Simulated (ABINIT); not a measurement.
# Ag3SI (Pm-3m): G0W0 with ABINIT, start to end, part 3 of 3

Wanted: ground state, empty states, screening and self-energy for Ag3SI (Pm-3m).

ABINIT 10.8.3; PBEsol and many-body steps on it, plane waves. Known limits of the many-body steps: not at the basis limit; d shell near the gap, gap tends to lie low; no spin-orbit coupling; coarse k mesh.

So far. Step 4 (Empty states on the mesh, 2×2×2 mesh, 122 bands): On this mesh the gap is 0.674 eV. Step 5 (Screening, 2×2×2 mesh, 112 bands, screening to 106.1 eV): Local fields lower ε∞ by 7 %. On a Γ-centred mesh this coarse the value itself is usually too large, while a short band sum pulls it down.

### 6. Self-energy, 2×2×2 mesh, 112 bands, screening to 106.1 eV

The self-energy is evaluated for the states that the input lists, and the levels follow from it, in one-shot runs by the linearised quasiparticle equation.

This step: G0W0 on PBEsol, plane waves, norm-conserving pseudopotentials.

File run.abi:

```
acell 3*1.0 Angstrom
rprim 
  4.890000000000 0.000000000000 0.000000000000
  0.000000000000 4.890000000000 0.000000000000
  0.000000000000 0.000000000000 4.890000000000
ntypat 3
znucl 47 16 53
natom 5
typat 1 1 1 2 3
xred 
  0.500000000000 0.500000000000 0.000000000000
  0.000000000000 0.500000000000 0.500000000000
  0.500000000000 0.000000000000 0.500000000000
  0.500000000000 0.500000000000 0.500000000000
  0.000000000000 0.000000000000 0.000000000000
pp_dirpath "pseudos"
pseudos "Ag.upf, S.upf, I.upf"
ecut 37
ngkpt 2 2 2
nshiftk 1
shiftk 0 0 0
kptopt 1
chksymbreak 0
istwfk *1
occopt 1
irdwfk 1
optdriver 4
nband 112
gwcalctyp 0
ecutsigx 37
symsigma 1
nkptgw 2
kptgw 
  0.5000000000 0.5000000000 0.0000000000
  0.0000000000 0.0000000000 0.0000000000
bdgw 
  34 37
  33 38
ecuteps 3.9
irdscr 1
ppmodel 1
indata_prefix "in"
outdata_prefix "out"
tmpdata_prefix "tmp"
```

On the command line:

```console
$ OMP_NUM_THREADS=1 mpirun -n 4 abinit run.abi > log
```

Numbers of over 12 decimals in the logs are rounded to 6 here.

Output:

```text
.Version 10.8.3 of ABINIT. v10.8.2 released Aug 2026.

 Symmetries : space group Pm -3 m (#221); Bravais cP (primitive cubic)
[... echo of the input left out ...]
== DATASET  1 ==================================================================
-   mpi_nproc: 4, omp_nthreads: 1 (-1 if OMP is not activated)

--- !DatasetInfo
iteration_state: {dtset: 1, }
dimensions: {natom: 5, nkpt: 4, mband: 112, nsppol: 1, nspinor: 1, nspden: 1, mpw: 8480, }
cutoff_energies: {ecut:  37.0, pawecutdg:  -1.0, }
electrons: {nelect:   7.00000000E+01, charge:   0.00000000E+00, occopt:   1.00000000E+00, tsmear:   1.00000000E-02, }

 SIGMA: Calculation of the GW corrections

 Based on a program developped by R.W. Godby, V. Olevano, G. Onida, and L. Reining.
 Incorporated in ABINIT by V. Olevano, G.-M. Rignanese, and M. Torrent.
.Using double precision arithmetic ; gwpc =  8

[... cell and pseudopotentials left out ...]
--------------------------------------------------------------------------------

 ==== K-mesh for the wavefunctions ====
 Number of points in the irreducible wedge :     4
[... list of points left out ...]
 Together with 48 symmetry operations and time-reversal symmetry
 yields     8 points in the full Brillouin Zone.

 ==== Q-mesh for screening function ====
 Number of points in the irreducible wedge :     4
[... list of points left out ...]
 Together with 48 symmetry operations and time-reversal symmetry
 yields     8 points in the full Brillouin Zone.

 vcoul_init : cutoff-mode = AUXILIARY_FUNCTION
 q-points for optical limit:   1
     1)      0.000010    0.000020    0.000030
 setmesh: FFT mesh size selected  =    54x   54x   54
          total number of points  =       157464

 Number of electrons calculated from density =   70.0000; Expected =   70.0000
 average of density, n =  0.088710
 r_s =    1.3910
 omega_plasma =   28.7305 [eV]

 === KS Band Gaps ===
  >>>> For spin  1
   Minimum direct gap =   0.9045 [eV], located at k-point      :   0.5000  0.5000  0.0000
   Fundamental gap    =   0.6742 [eV], Top of valence bands at :   0.5000  0.5000  0.0000
                                       Bottom of conduction at :   0.0000  0.0000  0.0000
 SIGMA fundamental parameters:
 PLASMON POLE MODEL  1
 number of plane-waves for SigmaX                 8409
 number of plane-waves for SigmaC and W            257
 number of plane-waves for wavefunctions          8409
 number of bands                                   112
 number of independent spin polarizations            1
 number of spinorial components                      1
 number of k-points in IBZ                           4
 number of q-points in IBZ                           4
 number of symmetry operations                      48
 number of k-points in BZ                            8
 number of q-points in BZ                            8
 number of frequencies for dSigma/dE                 9
 frequency step for dSigma/dE [eV]                0.25
 number of omega for Sigma on real axis              0
 max omega for Sigma on real axis  [eV]           0.00
 zcut for avoiding poles [eV]                     0.10

 EPSILON^-1 parameters (SCR file):
 dimension of the eps^-1 matrix on file            257
 dimension of the eps^-1 matrix used               257
 number of plane-waves for wavefunctions          8409
 number of bands                                   112
 number of q-points in IBZ                           4
 number of frequencies                               2
 number of real frequencies                          1
 number of imag frequencies                          1

 matrix elements of self-energy operator (all in [eV])

 Perturbative Calculation

--- !SelfEnergy_ee
iteration_state: {dtset: 1, }
kpoint     : [   0.500,    0.500,    0.000, ]
spin       : 1
KS_gap     :    0.904
QP_gap     :    1.598
Delta_QP_KS:    0.694
data: !SigmaeeData |
     Band     E0 <VxcDFT>   SigX SigC(E0)      Z dSigC/dE  Sig(E)    E-E0       E
       34   5.745 -17.398 -20.387   3.078   0.791  -0.264 -17.327   0.071   5.816
       35   5.745 -17.398 -20.387   3.078   0.791  -0.264 -17.327   0.071   5.816
       36   6.650 -11.398  -6.791  -3.663   0.810  -0.235 -10.634   0.765   7.414
       37   7.605  -9.347  -5.307  -3.489   0.818  -0.222  -8.896   0.451   8.056

--- !SelfEnergy_ee
iteration_state: {dtset: 1, }
kpoint     : [   0.000,    0.000,    0.000, ]
spin       : 1
KS_gap     :    2.364
QP_gap     :    3.281
Delta_QP_KS:    0.917
data: !SigmaeeData |
     Band     E0 <VxcDFT>   SigX SigC(E0)      Z dSigC/dE  Sig(E)    E-E0       E
       33   4.056 -11.567 -14.342   2.592   0.791  -0.264 -11.712  -0.145   3.911
       34   4.056 -11.567 -14.342   2.592   0.791  -0.264 -11.712  -0.145   3.911
       35   4.056 -11.567 -14.342   2.592   0.791  -0.264 -11.712  -0.145   3.911
       36   6.419 -15.054 -11.264  -2.825   0.800  -0.249 -14.281   0.773   7.192
       37   7.703 -12.962  -8.540  -3.437   0.809  -0.236 -12.165   0.797   8.500
       38   7.703 -12.962  -8.540  -3.437   0.809  -0.236 -12.165   0.797   8.500

== END DATASET(S) ==============================================================
================================================================================

 -outvars: echo values of variables after computation  --------
           etotal      0.0000000000E+00
            nband         112
             nkpt           4
          spgroup         221
 [... the other variables as echoed above ...]

 Calculation completed.
```

It took 7.9 s on 4 MPI ranks of Arm Neoverse V2, shared host; peak memory 1.1 GiB.

Numbers from this step:

```yaml
g0w0_gap_on_the_points_computed: 1.376 eV
starting_gap_on_the_mesh: 0.6743 eV
k_of_the_valence_top: 0.5, 0.5, 0
k_of_the_conduction_bottom: 0, 0, 0
z_at_the_valence_top: 0.791
z_at_the_conduction_bottom: 0.8
least_direct_g0w0_gap_on_the_computed_points: 1.598 eV
```

The gap on the mesh goes from 0.67 eV to 1.38 eV, a correction of +0.70 eV.

Limits: finite bands, cutoff and mesh; d shell near the gap, gap tends to lie low; no spin-orbit coupling; coarse k mesh. v1 is the top filled band, c1 the lowest empty one. Levels before and after the correction, in eV, zero at the valence-band top of each column:

```
           conduction bottom  valence top
Kohn-Sham               0.67         0.00
     G0W0               1.38         0.00
```

```
                       level  energy (eV)
Kohn-Sham  (0.5 0.5 0) v2-v1        0.000
Kohn-Sham     (0.5 0.5 0) c1        0.905
Kohn-Sham     (0.5 0.5 0) c2        1.860
Kohn-Sham            Γ v3-v1       -1.690
Kohn-Sham               Γ c1        0.674
Kohn-Sham            Γ c2-c3        1.958
     G0W0  (0.5 0.5 0) v2-v1        0.000
     G0W0     (0.5 0.5 0) c1        1.598
     G0W0     (0.5 0.5 0) c2        2.240
     G0W0            Γ v3-v1       -1.905
     G0W0               Γ c1        1.376
     G0W0            Γ c2-c3        2.684
```

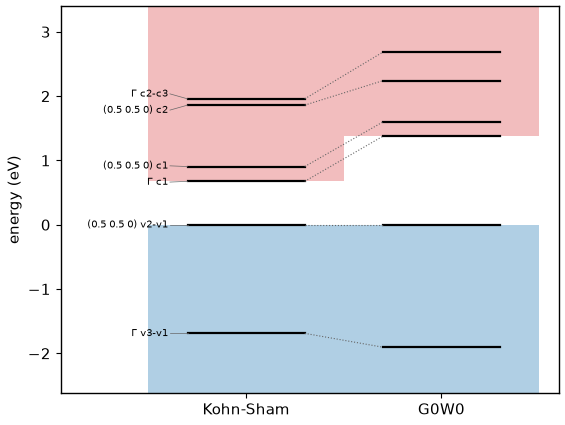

Levels before and after the correction. Shaded: valence and conduction bands.

### 7. Where the time went

Times are wall times on 4 MPI ranks of Arm Neoverse V2, shared host, good to a factor of about two.

```
                          step   time  share  memory (GiB)
                  ground state   59 s   23 %          0.43
bands along the symmetry lines  2 min   47 %          0.57
      empty states on the mesh   38 s   15 %          0.41
                     screening   29 s   12 %           1.3
                   self-energy  7.9 s    3 %           1.1
```

### 8. Summary of results

```json
{"PBEsol gap": "0.67 eV, indirect", "G0W0 gap on the mesh": "1.38 eV", "GW settings": "2×2×2 mesh, 112 bands, screening to 106.1 eV, Godby-Needs plasmon pole", "known limits": "not at the basis limit; d shell near the gap, gap tends to lie low; no spin-orbit coupling; coarse k mesh"}
```

**Reading.** G0W0 moves the gap on the mesh from 0.67 eV to 1.38 eV (+0.70 eV), with Z of 0.79 and 0.80 at the edges. Local fields lower the RPA ε∞ on this mesh from 24.07 to 22.49; a Γ-centred mesh this coarse tends to raise both, most where the direct gap is narrow, while a short band sum lowers them. Only 2 of the mesh's irreducible points were corrected, so a valley elsewhere could overtake. The dearest step here is «bands along the symmetry lines». Bands and cutoff are finite, so the gap is not at the basis limit. The miss can reach some tenths of an eV and take either sign; the mesh is an error of its own. In the G0W0 run levels were corrected at 2 k points alone, so a gap called «on the mesh» is the least over those, and an edge elsewhere would be missed. The 2×2×2 mesh is coarse for this cell, which bears on the long-range parts of exchange and screening. A d shell, filled or nearly so, lies near the gap. One-shot GW converges very slowly in bands there, not always from below, and on a semilocal start the gap tends to come out low; starts rich in exact exchange can overshoot instead. The many-body steps are scalar-relativistic: spin-orbit coupling is not in them.

[Paths, hosts, dates, memory and timing lines, banners, echoed tables and standing remarks are left out of the program output.]

[Logs are printed without paths, hosts, clocks, repeated set-up lines and the standing remarks that a program may print on its own settings, such as how far it seeks lower states.]

[Runs of the session that timed out or met a known fault of the program may be left out.]

[Hosts, paths, dates, database ids (printed as entryN), source tags and the programs' standing remarks are cut or masked in the printed files.]

[G0W0 gaps are taken among the corrected bands and points alone; a level outside them can change the order at an edge.]

[Where the unnamed code stands beside ABINIT at settings called matched, ABINIT's density can come from a denser mesh and the files from another edition; pairs whose starting gaps differed by over 0.03 eV were left out, so agreement reads better than it is.]
